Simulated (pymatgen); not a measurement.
# Na₃AlAs₂: X-ray and neutron lines compared

Na₃AlAs₂ (space group Ibam, No. 72); a = 6.928 Å, b = 13.542 Å and c = 6.158 Å (computed by DFT). The two patterns below are simulations from the same structure, for Cu Kα radiation (1.5418 Å) and neutrons of 1.594 Å (without magnetic scattering). The axis d doesn’t depend on the wavelength, so lines of the same planes stand at the same place.

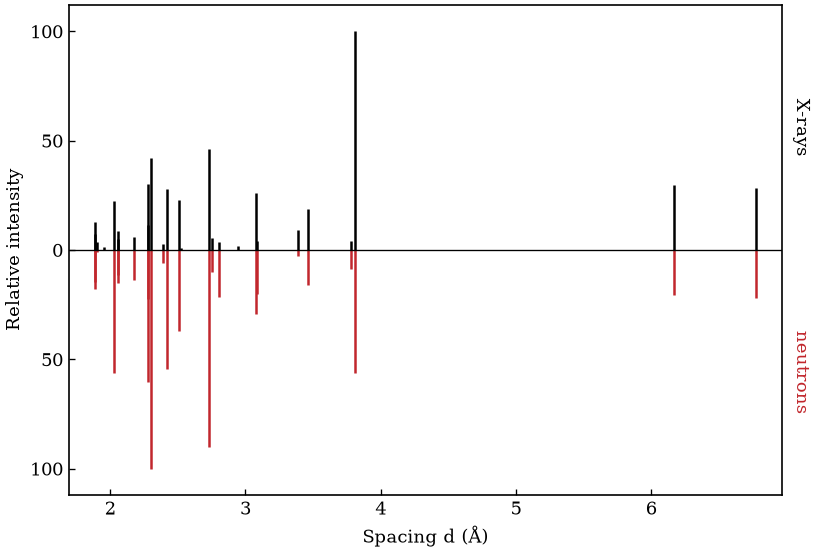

In the range that both cover, (121) (d = 3.807 Å) is the strongest line with X-rays and (202) (d = 2.301 Å) with neutrons. (202) goes from 42 % with X-rays to 100 % with neutrons. (121) goes from 100 % with X-rays to 56 % with neutrons. X-rays scatter from electrons, so As with 33 of them outweighs Na with 11, and the atoms' scattering falls off towards small d. Neutrons scatter from nuclei, without such a fall-off, and with scattering lengths that have nothing to do with the number of electrons: 6.6 fm for As, 3.4 fm for Al and 3.6 fm for Na. The X-ray pattern was computed with B factors of 1.3 to 2.0 Å², the neutron pattern with the atoms at rest. Both patterns are scaled to their strongest line in the range shown; lines under about 0.5 % are missing. Whether Na₃AlAs₂ takes this structure at room conditions isn't tested here.

Measured cost of the runs behind these results (pymatgen, Na3AlAs2), all on 1 thread of Arm Neoverse V1, shared host:

| run | wall time |
| --- | --- |
| X-ray powder pattern | 1.6 s |
| neutron powder pattern | 1.5 s |
